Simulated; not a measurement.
# Single-point calculation, with input and output: YB₂

The run: single-point calculation of YB₂ (P6/mmm, 3 atoms in the cell). Method and program: DFT, PBE, all-electron datasets made for the crystal, no spin polarisation.

The structure derives from an entry of the Crystallography Open Database. Figures and captions count atoms from 1; the log counts them from 0 in places.

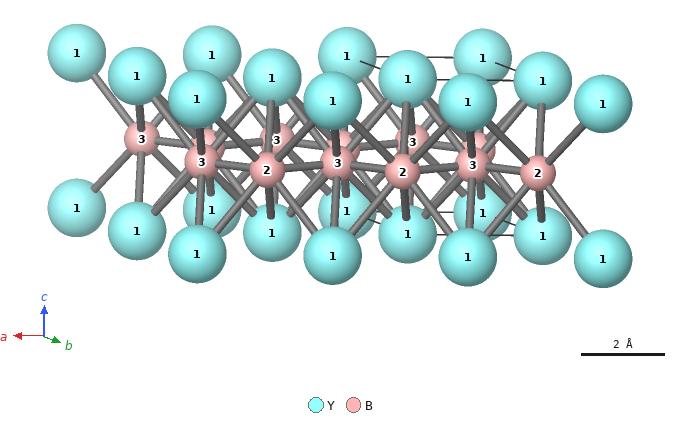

**Figure 1.** The structure as given in the input (ball-and-stick view of the cell of the calculation, repeated 3 × 2 × 1, seen at an oblique angle; atoms are numbered from 1 in the order of the input). An atom can appear more than once, as a periodic image. Near neighbours in the periodic cell (some may lie outside the picture): Y has 12 B at 2.71 Å; B has 3 B at 1.91 Å and 6 Y at 2.71 Å.

### Input file
```yaml
crystal:
  lattice:
    - [3.3041995067, 0.0, 0.0]
    - [-1.6520997534, 2.861520712, 0.0]
    - [0.0, 0.0, 3.8465]
  atoms:
    - { symbol: "Y", position: [0.0, 0.0, 0.0] }
    - { symbol: B, position: [0.3333333333, 0.6666666667, 0.5] }
    - { symbol: B, position: [0.6666666667, 0.3333333333, 0.5] }
  symmetry: { detect: false }
kpoints:
  mp_grid: { grid: [11, 11, 9] }
  band_path:
    path:
      - [0.0, 0.0, 0.0]
      - [0.5, 0.0, 0.0]
      - [0.3333333333, 0.3333333333, 0.0]
      - [0.0, 0.0, 0.0]
      - [0.0, 0.0, 0.5]
      - [0.5, 0.0, 0.5]
      - [0.3333333333, 0.3333333333, 0.5]
      - [0.0, 0.0, 0.5]
      - [0.5, 0.0, 0.5]
    npoints: 8
scf:
  occupations: { method: fermi_dirac, width: 0.03 }
hamiltonian:
  xc: pbe
  pseudopotentials: { kind: all_electron, datasets: crystal }
output:
  forces: true
  stress: true
  eigenvalues: true
  efg: { contact_densities: true }
```

Run on 1 thread of Arm Neoverse V1, 24 GiB of memory available, shared host.

Run as:
```bash
dft run input.yaml --threads 1 --pin off --max-ram 4096MiB --backend cpu --events-out ev --progress --plain --runs-dir out
```

### What the program printed
```
hamiltonian.pseudopotentials.datasets: crystal makes datasets for this crystal and solves the spheres of its atoms anew in each pass: cutoff 280.0 eV, the density's 1120.0 eV; recipe 23fd879071ee.33, for an error of 0.50 meV an atom under PBE, 1.5 meV for the cell; an energy difference from a run of another recipe may be off by several times the error for the cell, under r2SCAN by more, where some 0.1 meV an atom stays at smaller errors; B in spheres of 0.953 Å, 3 of its electrons in bands; Y in spheres of 1.376 Å, 11 of its electrons in bands
Y: output.efg is read without spin–orbit coupling, which moves field gradients at and beside such atoms by some per cent and up to a factor of two; PAW files take it under magnetization.noncollinear and magnetization.spin_orbit
Engine: dft, aarch64-unknown-linux-gnu
Pseudopotentials: kind: all_electron
Pseudopotential: Y, paw, valence charge 11, recommended cutoff 280 eV (normal), crystal/all_electron/pbe/scalar/gaussian/Y, Koelling and Harmon's equation, gaussian nucleus
Pseudopotential: B, paw, valence charge 3, recommended cutoff 280 eV (normal), crystal/all_electron/pbe/scalar/gaussian/B, Koelling and Harmon's equation, gaussian nucleus
Functional definition: PBE
  parameter kappa = 0.804
  parameter beta = 0.06672455060314922
  exchange = pbe_x(kappa = kappa, mu = beta*pi^2/3)
  correlation = pbe_c(beta = beta)
Crystal: 3 atoms, lattice volume = 36.369 Å³
Basis set: ecut = 280 eV, 401 PW (Γ), exchange–correlation on 40×40×48 points (8 copies of the dense FFT grid, shifted against one another)
Bands: 13, of which v1, the nominal top of the filled ones, is band 9 counted from 1 (8 counted from 0)
Symmetry: 1 space group operations
k-points: 545 of 1089 (time reversal used)
Non-local potential: Y, projectors of the file, l = 0: 2, l = 1: 2, l = 2: 1
Non-local potential: B, projectors of the file, l = 0: 1, l = 1: 1
PAW form: soft (Blöchl's): semilocal exchange-correlation on the pseudo side does not see the compensation charge
PAW one-centre angular grid: Y, 590 points (default); XC on its mesh's 1893 points in the sphere
PAW one-centre angular grid: B, 110 points (default); XC on its mesh's 1961 points in the sphere
Initial density: superposition of atomic densities (neutral atoms: chi_scale 0, normalization atom)
Initial wavefunctions: pseudopotential atomic-orbital guess
Functional: x = pbe(κ = 0.804, μ = 0.2195149727645171), c = pbe(β = 0.06672455060314922)
iter 1 solved again at ethr=1.83e-2 eV; its pass at ethr=1.00e-1 eV (dr2=3.11e0 eV) is discarded
SCF iter   1: F=—  HF=-93474.103365 eV  |F-HF|=—  |Δ(HF+E_count)|=         —  Δρ=6.54e-2  dr2=3.07e0  ethr=1.83e-2  ⟨swp⟩=2.1  Hψ=37787  notcnv=0
preconditioner: auto → none  [metal: Δε(μ)=0.032 eV  Ē_g=15.598 eV  σ=0.030 eV  W_gap=0.26  n_scr=8 (ndim 8)  ℏωp=23.8 eV  f_vac=0.000  D(μ)=1.09/eV (n_scr^D=8)  sad-step TF]
SCF iter   2: F=—  HF=-93473.690831 eV  |F-HF|=—  |Δ(HF+E_count)|=   4.13e-1  Δρ=3.75e-2  dr2=1.05e0  ethr=1.81e-2  ⟨swp⟩=2.4  Hψ=14480  notcnv=0  defer=6
SCF iter   3: F=—  HF=-93473.490800 eV  |F-HF|=—  |Δ(HF+E_count)|=   2.00e-1  Δρ=1.70e-2  dr2=2.35e-1  ethr=6.17e-3  ⟨swp⟩=4.2  Hψ=20159  notcnv=0  defer=126
iter 4 solved again at ethr=7.11e-6 eV; its pass at ethr=1.38e-3 eV (dr2=1.21e-3 eV) is discarded
SCF iter   4: F=—  HF=-93473.434719 eV  |F-HF|=—  |Δ(HF+E_count)|=   5.61e-2  Δρ=2.26e-3  dr2=1.09e-3  ethr=7.11e-6  ⟨swp⟩=3.2  Hψ=36546  notcnv=0  defer=53
eigensolver tolerance schedule: the retry pair's looser diagonalisation over-reported the residual by 0.11 of it (diagonalisation noise at 0.11 of the residual, at the tolerance the schedule requests for it); recorded, not acted on — ethr = c·dr2/N_el stays at c = 1.0e-1
SCF iter   5: F=—  HF=-93473.434721 eV  |F-HF|=—  |Δ(HF+E_count)|=   2.26e-6  Δρ=7.47e-4  dr2=2.30e-4  ethr=6.42e-6  ⟨swp⟩=3.2  Hψ=13517  notcnv=0  defer=32
SCF iter   6: F=—  HF=-93473.434658 eV  |F-HF|=—  |Δ(HF+E_count)|=   6.30e-5  Δρ=2.05e-4  dr2=1.02e-5  ethr=1.35e-6  ⟨swp⟩=2.9  Hψ=16877  notcnv=0  defer=26
SCF iter   7: F=—  HF=-93473.434660 eV  |F-HF|=—  |Δ(HF+E_count)|=   2.11e-6  Δρ=5.52e-5  dr2=9.09e-7  ethr=5.99e-8  ⟨swp⟩=3.0  Hψ=13226  notcnv=0  defer=14
SCF iter   8: F=-93473.434660 eV  HF=-93473.434660 eV  |F-HF|=2.82e-8  |Δ(HF+E_count)|=   5.69e-9  Δρ=1.08e-5  dr2=5.00e-8  ethr=5.35e-9  ⟨swp⟩=2.1  Hψ=11945  notcnv=0  defer=14
SCF 1 converged in 8 iterations: F = -93473.434650 eV  dr2 = 5.00e-8
  Residual-converged pass: ⟨swp⟩=4.0  Hψ=16688  notcnv=0  max |occ|·‖R‖ = 6.4e-6 eV (tolerance 6.5e-6 eV)  dr2=4.51e-8  dr2_onsite=4.55e-8  max |Δocc| = 6.5e-9
  greatest PAW one-centre occupation: 0.992 electrons in one spin orbital (limit 2), on the Y atom at site 0 (counted from 0), in its partial waves of l = 0
NSCF: frozen V_eff on 65 k-points
SCF converged after 8 iterations
Free energy (F): -93473.434650 eV
Harris-Foulkes:  -93473.434650 eV  (|F-HF|=2.82e-8)
Internal energy: -93473.431710 eV  (E = F + TS)
E sigma→0 (E₀):  -93473.433180 eV
Entropy (-TS):   -0.002940 eV (-0.980 meV/atom)
Past the cutoff: the bands carry plane waves up to 1.75 times it, of which those up to 1.5 times it add -0.000502 eV an atom, each by itself; the spheres take 0.000185 eV an atom off the energy for waves past 1.75 times it
By the cutoff:   a pressure is off by up to 0.007 GPa (1.2 times the spheres' own share and the shells' term, over an atom's volume, and 0.004 GPa: a bound that held against runs at twice the plane waves)
Past the cutoffs: a stress includes 0.0015 GPa for waves and charges beyond them, in addition to the slope of what the spheres take
In the spheres:  the bands' charges fall short by 2.4e-7 e at most (sound up to 1e-3)
Fermi energy:    13.430774 eV
--- Per-component energies (eV) ---
  E_band       = -15.909650
  E_kinetic    = 281.479414
  E_local      = -307.356960  (includes V_loc(G=0)·N_el)
  E_nonlocal   = 18.966058
  E_hartree    = 167.695734
  E_xc         = -151.500807
  E_vxc        = -197.056873  (∫ρ·V_xc dr)
  E_paw        = -93834.141805  (= ΣΔE_a)
  E_vpaw       = -1579.719811  (= ΣTr[D̂ρ^β])
  E_ewald      = -1080.965176
  E_smearing   = -0.002940  (= −TS)
  E_closure    = 1432.391833  (closes the sum)
  Σ components = -93473.434650   (vs F -93473.434650, Δ=0.00e0)
  The terms above E_closure are by the made datasets' own strengths, without shells solved beside the bands.
--- Forces (eV/Å), atoms counted from 1 ---
  atom   1  Y     -0.00000010     0.00000000    -0.00000251
  atom   2  B      0.00000004     0.00000014     0.00000177
  atom   3  B     -0.00000005    -0.00000013     0.00000177
  max |Σ_I F_I| component: 1.02e-6 eV/Å
--- Stress (GPa, compression-positive) ---
       -0.791531       0.000000       0.000000
        0.000000      -0.791532      -0.000000
        0.000000      -0.000000       0.616403
  P = ⅓ Tr σ = -0.3222 GPa (-3.222 kbar)
--- PAW observables at the nuclei: V_zz in 10²¹ V/m², potentials from the cell's mean, atoms counted from 1 ---
  atom   1  Y  V_zz =    +0.673334   η = 0.0000   by run symmetry: not_imposed
            electrostatic potential = -5718.873460 V   contact ρ = 443960.513022 e/Å³
  atom   2  B  V_zz =    +0.362956   η = 0.0000   by run symmetry: not_imposed
            electrostatic potential = -329.756030 V   contact ρ = 486.338127 e/Å³
  atom   3  B  V_zz =    +0.362954   η = 0.0000   by run symmetry: not_imposed
            electrostatic potential = -329.756044 V   contact ρ = 486.338133 e/Å³
--- Band table (eV; the first three rows and the last of 545) ---
  k-point 0: bands = ["-27.6872", "-7.8244", "-7.3127", "-7.3127", "2.7565", "12.2041", "12.7001", "12.7001", "12.8171", "18.5978", "18.8169"]
  k-point 1: bands = ["-27.6857", "-7.8654", "-7.3105", "-7.3105", "2.9130", "11.3110", "12.7854", "12.7854", "13.6860", "18.0920", "18.0920"]
  k-point 2: bands = ["-27.6818", "-7.9668", "-7.3048", "-7.3048", "3.3394", "10.1888", "13.0288", "13.0288", "14.7748", "17.1267", "17.1267"]
  k-point 544: bands = ["-27.5640", "-8.2623", "-7.6574", "-7.5793", "5.5144", "7.7482", "11.1245", "11.5921", "13.4211", "15.9709", "18.4458"]
```

### Results in brief

| quantity | value |
| --- | --- |
| outcome | converged |
| space group (tolerance 0.01 Å) | P6/mmm (191) |
| electrons in bands (core shells apart) | 17 |
| free energy | −93473.4347 eV |
| Fermi energy | 13.431 eV |
| pressure | −0.32 GPa |
| largest force (length of the vector) | under 0.001 eV/Å |
| wall time | 85 s |
| peak memory | 1.2 GiB |

### Notes

Settings chosen away from the usual ones: crystal.symmetry = {"detect": false}. The program warns: the field gradients leave out spin–orbit coupling.
